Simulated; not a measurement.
**Run report: Cs$_{2}$RbScCl$_{6}$, single-point calculation**

- system: Cs$_{2}$RbScCl$_{6}$ (Fm-3m, 10 atoms in the cell)
- method: DFT PBEsol, scalar-relativistic, plane waves, PAW, no spin polarisation

The structure derives from a Materials Project entry. Figures and captions count atoms from 1; the log counts them from 0 in places.

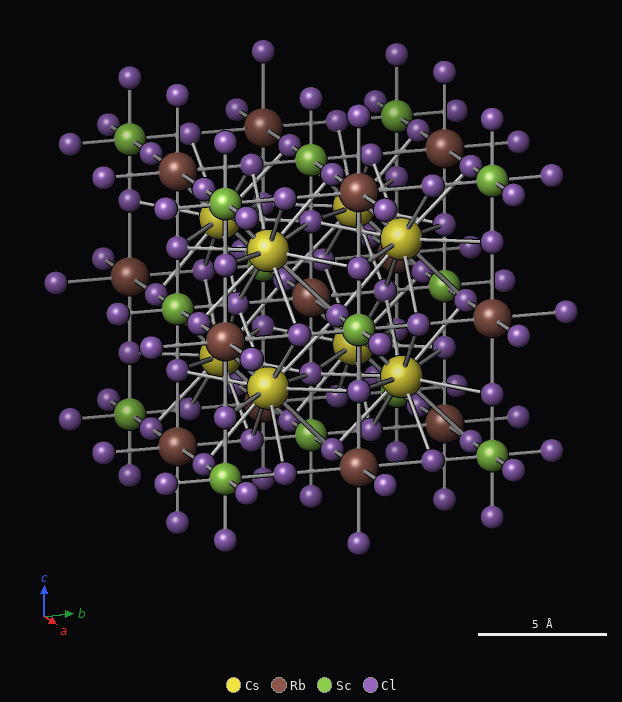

Fig. 1: The input geometry (ball-and-stick view of the cell 4 times as large as that of the calculation, set on its symmetry axes, seen slightly off an axis; bonded neighbours outside the cell are drawn too).

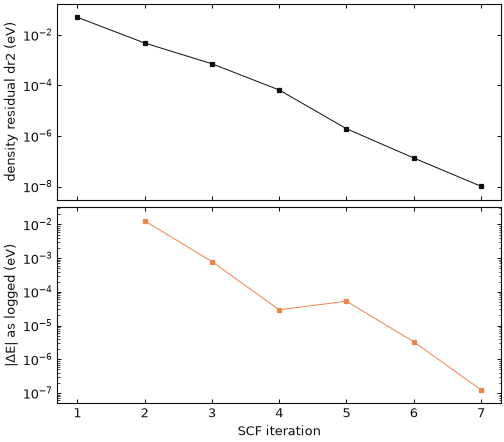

Fig. 2: Convergence of the self-consistent field: density residual dr2 and size of the energy change against the SCF iteration. The residual falls at every step.

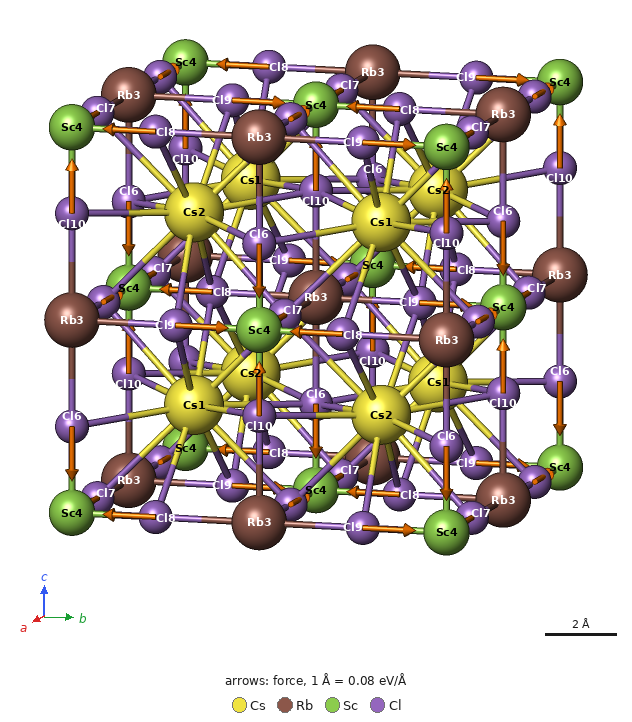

Fig. 3: Forces on the atoms as orange arrows (ball-and-stick view of the cell 4 times as large as that of the calculation, set on its symmetry axes, seen slightly off an axis; atoms are numbered from 1 in the order of the input). The largest act on all 6 Cl atoms (0.13 eV/Å). The geometry is not a stationary point of this energy.

The input and output of the run follow.

Input file
```yaml
crystal:
  lattice:
    - [0.0, 5.57480575, 5.57480575]
    - [5.57480575, 0.0, 5.57480575]
    - [5.57480575, 5.57480575, 0.0]
  atoms:
    - { symbol: Cs, position: [0.75, 0.75, 0.75] }
    - { symbol: Cs, position: [0.25, 0.25, 0.25] }
    - { symbol: Rb, position: [0.5, 0.5, 0.5] }
    - { symbol: Sc, position: [0.0, 0.0, 0.0] }
    - { symbol: Cl, position: [0.77676645, 0.22323355, 0.22323355] }
    - { symbol: Cl, position: [0.22323355, 0.22323355, 0.77676645] }
    - { symbol: Cl, position: [0.22323355, 0.77676645, 0.77676645] }
    - { symbol: Cl, position: [0.22323355, 0.77676645, 0.22323355] }
    - { symbol: Cl, position: [0.77676645, 0.22323355, 0.77676645] }
    - { symbol: Cl, position: [0.77676645, 0.77676645, 0.22323355] }
basis:
  ecutwfc: 420
  fft_grid_basis: typed
kpoints:
  mp_grid: { grid: [4, 4, 4] }
hamiltonian:
  xc: pbesol
scf:
  occupations: { method: gaussian, width: 0.05 }
output:
  forces: true
  stress: true
  eigenvalues: true
  bader: true
  write_density: true
  volumetric_format: npy
```

Run as:
```bash
dft run input.yaml --threads 2 --pin off --max-ram 4096MiB --backend cpu --events-out ev --progress --plain --runs-dir out
```

The program's output
```
Engine: dft, x86_64-unknown-linux-gnu
Pseudopotentials: kind: paw
Pseudopotential: Cs, paw, valence charge 9, recommended cutoff 420 eV (normal), Cs.paw
Pseudopotential: Rb, paw, valence charge 9, recommended cutoff 420 eV (normal), Rb.paw
Pseudopotential: Sc, paw, valence charge 11, recommended cutoff 420 eV (normal), Sc.paw
Pseudopotential: Cl, paw, valence charge 7, recommended cutoff 420 eV (normal), Cl.paw
Functional definition: PBEsol
  exchange = pbesol_x
  correlation = pbesol_c
Crystal: 10 atoms, lattice volume = 346.513 Å³
Basis set: ecut = 420 eV, 6855 PW (Γ), exchange–correlation on 108×108×108 points (8 copies of the dense FFT grid, shifted against one another)
Bands: 50, of which v1, the nominal top of the filled ones, is band 40 counted from 1 (39 counted from 0)
Symmetry: 48 space group operations
Space group: Fm-3m (ITA 225), of the structure as read, at distance tolerance 7.0e-5 Å
k-points: 8 of 64
Non-local potential: Cs, projectors of the file, l = 0: 3, l = 1: 2, l = 2: 2, l = 3: 2
Non-local potential: Rb, projectors of the file, l = 0: 3, l = 1: 2, l = 2: 2
Non-local potential: Sc, projectors of the file, l = 0: 3, l = 1: 2, l = 2: 3, l = 3: 1
Non-local potential: Cl, projectors of the file, l = 0: 2, l = 1: 2, l = 2: 2
PAW form: soft (Blöchl's): semilocal exchange-correlation on the pseudo side does not see the compensation charge
PAW frozen core: Cs, regenerated for the run's functional, and the local potential with it (the file was generated under x = pbe(κ = 0.804, μ = 0.2195149727645171), c = pbe(β = 0.06672455060314922))
PAW frozen core: Rb, regenerated for the run's functional, and the local potential with it (the file was generated under x = pbe(κ = 0.804, μ = 0.2195149727645171), c = pbe(β = 0.06672455060314922))
PAW frozen core: Sc, regenerated for the run's functional, and the local potential with it (the file was generated under x = pbe(κ = 0.804, μ = 0.2195149727645171), c = pbe(β = 0.06672455060314922))
PAW frozen core: Cl, regenerated for the run's functional, and the local potential with it (the file was generated under x = pbe(κ = 0.804, μ = 0.2195149727645171), c = pbe(β = 0.06672455060314922))
PAW one-centre angular grid: Cs, 194 points (default); XC on 64 Gauss nodes
PAW one-centre angular grid: Rb, 110 points (default); XC on 64 Gauss nodes
PAW one-centre angular grid: Sc, 590 points (default); XC on 64 Gauss nodes
PAW one-centre angular grid: Cl, 110 points (default); XC on 64 Gauss nodes
Initial density: superposition of atomic densities (neutral atoms: chi_scale 0, normalization atom), corrected by the library's trained network
Initial wavefunctions: pseudopotential atomic-orbital guess
Functional: x = pbesol(κ = 0.804, μ = 0.12345679012345678), c = pbesol(β = 0.046)
SCF iter   1: F=—  HF=-22885.673735 eV  |F-HF|=—  |Δ(HF+E_count)|=         —  Δρ=3.01e-3  dr2=5.00e-2  ethr=1.77e-3  ⟨swp⟩=9.4  Hψ=1964  notcnv=0  defer=2
preconditioner: auto → Resta (q_TF=auto, 2.137 Å⁻¹)  ε∞=3.4  [insulator: Δε(μ)=3.958 eV  Ē_g=10.486 eV  σ=0.050 eV  W_gap=1.00  n_scr=58 (ndim 8)  ℏωp=16.2 eV  f_vac=0.072  D(μ)=0.00/eV (n_scr^D=0)  ε∞_Penn≈3.4]
SCF iter   2: F=—  HF=-22885.660941 eV  |F-HF|=—  |Δ(HF+E_count)|=   1.28e-2  Δρ=1.14e-3  dr2=4.79e-3  ethr=6.26e-5  ⟨swp⟩=2.0  Hψ=669  notcnv=0  defer=11
SCF iter   3: F=—  HF=-22885.660148 eV  |F-HF|=—  |Δ(HF+E_count)|=   7.94e-4  Δρ=4.30e-4  dr2=7.22e-4  ethr=5.99e-6  ⟨swp⟩=2.0  Hψ=724  notcnv=0  defer=4
automatic band count: iteration 3 solves 48 bands in place of 50: the levels show a gap, and the empty bands left out lie too high to hold charge; the band table lists the bands solved (type scf.n_extra_bands for more)
SCF iter   4: F=—  HF=-22885.660177 eV  |F-HF|=—  |Δ(HF+E_count)|=   2.94e-5  Δρ=1.50e-4  dr2=6.62e-5  ethr=9.02e-7  ⟨swp⟩=2.9  Hψ=517  notcnv=0  defer=4
SCF iter   5: F=—  HF=-22885.660124 eV  |F-HF|=—  |Δ(HF+E_count)|=   5.28e-5  Δρ=2.25e-5  dr2=1.94e-6  ethr=8.28e-8  ⟨swp⟩=2.5  Hψ=632  notcnv=0  defer=4
SCF iter   6: F=—  HF=-22885.660128 eV  |F-HF|=—  |Δ(HF+E_count)|=   3.30e-6  Δρ=5.06e-6  dr2=1.34e-7  ethr=2.43e-9  ⟨swp⟩=2.0  Hψ=610  notcnv=0  defer=4
SCF iter   7: F=-22885.660128 eV  HF=-22885.660128 eV  |F-HF|=1.08e-8  |Δ(HF+E_count)|=   1.24e-7  Δρ=1.31e-6  dr2=1.02e-8  ethr=1.25e-10  ⟨swp⟩=10.9  Hψ=1783  notcnv=0
SCF 1 converged in 7 iterations: F = -22885.660128 eV  dr2 = 1.02e-8
  greatest PAW one-centre occupation: 0.998 electrons in one spin orbital (limit 2), on the Sc atom at site 3 (counted from 0), in its partial waves of l = 0
SCF converged after 7 iterations
Free energy (F): -22885.660128 eV
Harris-Foulkes:  -22885.660128 eV  (|F-HF|=1.08e-8)
Internal energy: -22885.660128 eV  (E = F + TS)
E sigma→0 (E₀):  -22885.660128 eV
Fermi energy:    3.522322 eV
--- Per-component energies (eV) ---
  E_band       = -570.920156
  E_kinetic    = 1704.253137
  E_local      = -4243.027457  (includes V_loc(G=0)·N_el)
  E_nonlocal   = 490.265146
  E_hartree    = 1452.265924
  E_xc         = -1216.021082
  E_vxc        = -1248.037644  (∫ρ·V_xc dr)
  E_paw        = -17317.577245  (= ΣΔE_a)
  E_vpaw       = -178.907484  (= ΣTr[D̂ρ^β])
  E_aug_tail   = 0.000569  (compensation charges beyond the density's cutoff)
  E_ewald      = -3756.830728
  E_core_change = 1.011609  (= ΣΔE_core)
  E_smearing   = -0.000000  (= −TS)
  E_closure    = -0.000000  (closes the sum)
  Σ components = -22885.660128   (vs F -22885.660128, Δ=0.00e0)
--- Forces (eV/Å), atoms counted from 1 ---
  atom   1  Cs     0.00000000    -0.00000000     0.00000000
  atom   2  Cs    -0.00000000    -0.00000000     0.00000000
  atom   3  Rb     0.00000000     0.00000000    -0.00000000
  atom   4  Sc     0.00000000    -0.00000000     0.00000000
  atom   5  Cl    -0.12766064    -0.00000000     0.00000000
  atom   6  Cl    -0.00000000    -0.00000000    -0.12766064
  atom   7  Cl     0.12766064     0.00000000    -0.00000000
  atom   8  Cl    -0.00000000    -0.12766064     0.00000000
  atom   9  Cl    -0.00000000     0.12766064     0.00000000
  atom  10  Cl     0.00000000     0.00000000     0.12766064
  max |Σ_I F_I| component: 2.85e-17 eV/Å
--- Stress (GPa, compression-positive) ---
       -0.717110      -0.000000      -0.000000
       -0.000000      -0.717110       0.000000
        0.000000       0.000000      -0.717110
  P = ⅓ Tr σ = -0.7171 GPa (-7.171 kbar)
--- Band table (eV; the first three rows and the last of 8) ---
  k-point 0: bands = ["-46.2890", "-24.9952", "-24.9952", "-24.9952", "-22.4248", "-17.8671", "-17.8611", "-11.4222", "-11.0706", "-11.0706", "-11.0706", "-11.0124", "-11.0124", "-6.6102", "-6.6102", "-6.6102", "-4.7090", "-4.7090", "-4.7090", "-4.6381", "-4.6381", "-4.6381", "-1.1316", "-0.1330", "-0.1330", "-0.0664", "-0.0664", "-0.0664", "0.0060", "0.0060", "0.0060", "0.9508", "0.9508", "0.9508", "1.2341", "1.2341", "1.2341", "1.4930", "1.4930", "1.4930", "5.5804", "5.5804", "5.5804", "6.5068", "7.1380", "7.1380", "7.7396", "7.7396"]
  k-point 1: bands = ["-46.2890", "-24.9952", "-24.9952", "-24.9952", "-22.4248", "-17.8661", "-17.8619", "-11.4285", "-11.0677", "-11.0657", "-11.0657", "-11.0186", "-11.0186", "-6.6211", "-6.6090", "-6.6090", "-4.6916", "-4.6916", "-4.6705", "-4.6412", "-4.6412", "-4.6251", "-0.9727", "-0.1345", "-0.1003", "-0.0997", "-0.0997", "-0.0326", "-0.0326", "0.0198", "0.0198", "0.8592", "0.8592", "0.9799", "0.9932", "1.1668", "1.1668", "1.4137", "1.4137", "1.4412", "5.6275", "5.6541", "5.6541", "6.9939", "7.2156", "7.2156", "8.0513", "8.0513"]
  k-point 2: bands = ["-46.2890", "-24.9952", "-24.9952", "-24.9952", "-22.4248", "-17.8639", "-17.8639", "-11.4347", "-11.0648", "-11.0590", "-11.0590", "-11.0265", "-11.0265", "-6.6322", "-6.6078", "-6.6078", "-4.6610", "-4.6610", "-4.6573", "-4.6573", "-4.6240", "-4.6182", "-0.7439", "-0.3232", "-0.1215", "-0.0653", "-0.0653", "-0.0040", "-0.0040", "0.0515", "0.0515", "0.7052", "0.7547", "0.7547", "1.0482", "1.1066", "1.1066", "1.3318", "1.3318", "1.3768", "5.6717", "5.7223", "5.7223", "7.2982", "7.2982", "7.8667", "7.9167", "8.6360"]
  k-point 7: bands = ["-46.2890", "-24.9952", "-24.9952", "-24.9952", "-22.4248", "-17.8638", "-17.8638", "-11.4122", "-11.0753", "-11.0753", "-11.0591", "-11.0410", "-11.0183", "-6.6158", "-6.6052", "-6.6052", "-4.6541", "-4.6454", "-4.6454", "-4.6449", "-4.6190", "-4.6148", "-0.8729", "-0.3455", "-0.1322", "-0.1322", "-0.0977", "-0.0109", "0.0455", "0.0455", "0.0717", "0.8399", "0.8399", "0.8887", "1.0094", "1.0162", "1.0162", "1.1537", "1.3513", "1.3513", "5.6910", "5.6910", "5.8177", "6.8884", "7.2437", "8.4477", "8.4477", "8.8071"]
--- Bader charges: 10 sites ---
  site symbol  charge [e]  shift [e]
     0     Cs      0.8915     0.0000
     1     Cs      0.8915     0.0000
     2     Rb      0.8302     0.0000
     3     Sc      1.9291     0.0006
     4     Cl     -0.7570     0.0001
     5     Cl     -0.7570     0.0001
     6     Cl     -0.7570     0.0001
     7     Cl     -0.7570     0.0001
     8     Cl     -0.7570     0.0001
     9     Cl     -0.7570     0.0001
  estimated error of the sums over rays = 3.1e-4 e
```

Results in brief

| quantity | value |
| --- | --- |
| outcome | converged |
| space group (tolerance 0.01 Å) | Fm-3m (225) |
| electrons treated | 80 |
| free energy | −22885.6601 eV |
| Fermi energy | 3.522 eV |
| gap on the k-point mesh | 4.06 eV |
| pressure | −0.72 GPa |
| largest force (length of the vector) | 0.128 eV/Å |
| hardware | 2 threads of Intel Xeon (Sapphire Rapids), 16 GiB of memory available, shared host |
| wall time | 29 s (CPU time 58 s) |
| peak memory | 0.74 GiB |
